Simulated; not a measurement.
**TaO$_{3}$: density, localisation and related maps**

Input file:

```
crystal:
  lattice:
    - [3.9547649057, 0.0, 0.0]
    - [0.0, 3.9547649057, 0.0]
    - [0.0, 0.0, 3.9547649057]
  atoms:
    - { symbol: Ta, position: [0.5, 0.5, 0.5] }
    - { symbol: O, position: [0.0, 0.5, 0.5], spin: 0.35 }
    - { symbol: O, position: [0.5, 0.5, 0.0], spin: 0.35 }
    - { symbol: O, position: [0.5, 0.0, 0.5], spin: 0.35 }
basis:
  ecutwfc: 520.0
kpoints:
  mp_grid: { grid: [10, 10, 10] }
hamiltonian:
  xc: pbe
  pseudopotentials: { kind: paw, paw: { folder: soft_1 } }
scf:
  occupations: { method: gaussian, width: 0.15 }
output:
  forces: true
  stress: true
  eigenvalues: true
  populations: true
  write_density: true
  write_potential: true
  elf: true
  volumetric_format: npy
magnetization:
  spin_polarized: true
```

Launched as:

```sh
dft run input.yaml --threads 2 --pin off --max-ram 4096MiB --backend cpu --events-out ev --progress --plain --runs-dir out
```

Below, planes, directions and counts refer to the conventional cell (a = 3.95 Å, b = 3.95 Å, c = 3.95 Å, α = 90.00°, β = 90.00°, γ = 90.00°).

Space group Pm-3m; a structure from a database of computed crystals, not necessarily the ambient phase; PAW files of the earlier set (soft_1); spin-polarised.

All numbers below come from DFT PBE, scalar-relativistic, plane waves, PAW.

The density is the valence pseudo-density of a PAW calculation; it isn't the true density close to the nuclei.

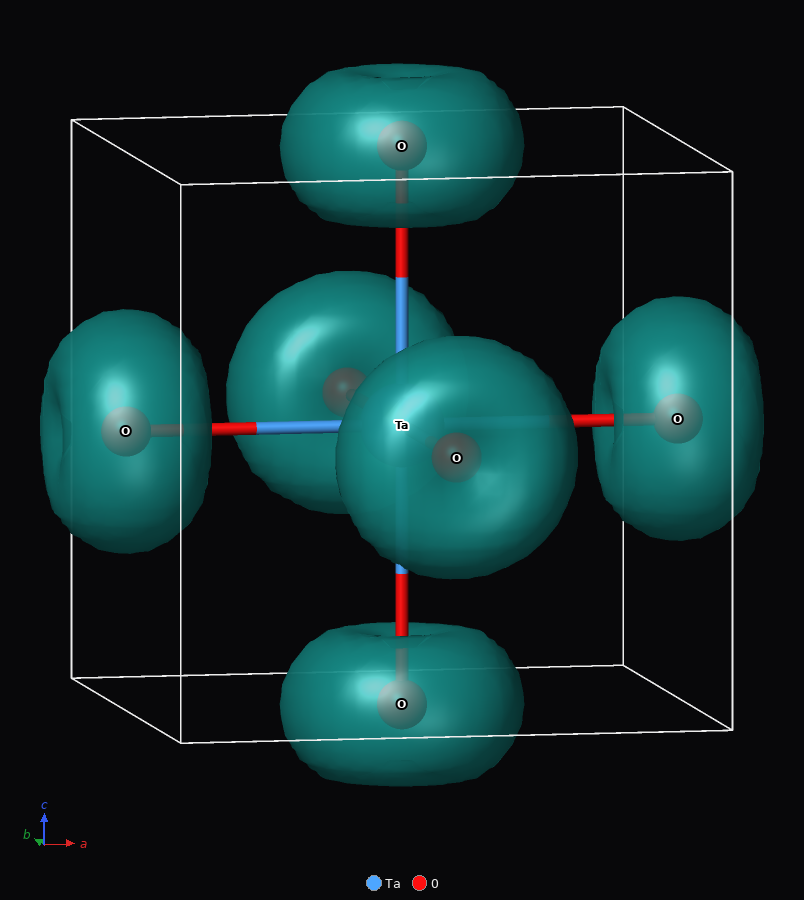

Figure 1. Isosurfaces of the magnetisation density (up minus down) at +0.04 (teal) and −0.04 e/Å³ (pink), seen slightly off an axis. Sticks mark near contacts.

Q: Which atoms carry the moments, and with what signs?

A: The spin density sits on O: +0.3 μB (×3) in one cell of 4 atoms: parallel moments on the main sites in this solution. The cell of the calculation (4 atoms) carries 0.9 μB of net spin moment. Only one sign reaches the isovalue.

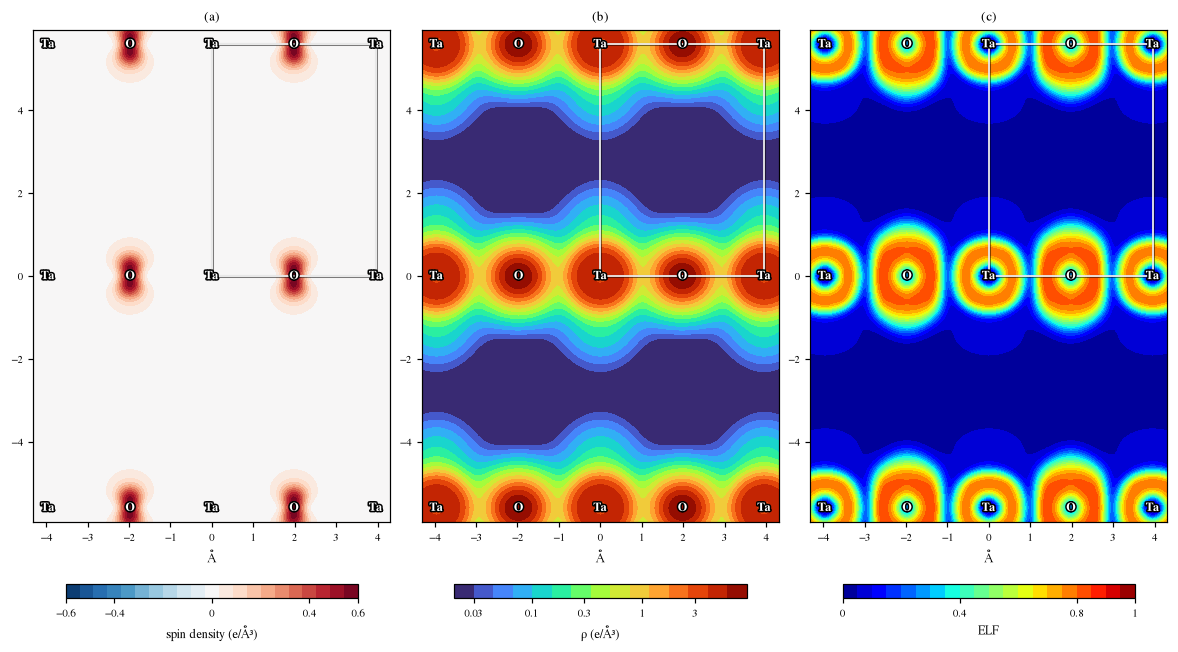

Figure 2. (a) spin density; (b) valence electron density; (c) ELF on the (110) plane of the conventional cell.

Q: Describe what can be read from this map.

A:
- The section cuts through Ta and O sites.
- Ta–O (1.98 Å): ρ at the midpoint is about 0.88 e/Å³; the ELF peaks at about 0.85 in the valence shell of O, 0.6 Å from its nucleus, and drops to about 0.20 between the two atoms: no localised pair shows between them.
- The density dies away to nearly zero in the voids.
- The features right at Ta lie inside the PAW spheres, where the map follows smoothed inner orbitals and isn't to be read closely.

Q: Metal or insulator at this level of theory?

A: It is metallic or semimetallic at this level of theory: no gap opens; semilocal functionals without U, or without the true magnetic order, often close the gap of such compounds.

The PBE single point behind this (4 atoms in its input) took 16 s of wall time on 2 threads of Arm Neoverse N1, with a peak memory of 0.43 GiB. The host was shared, and the program was a development build.
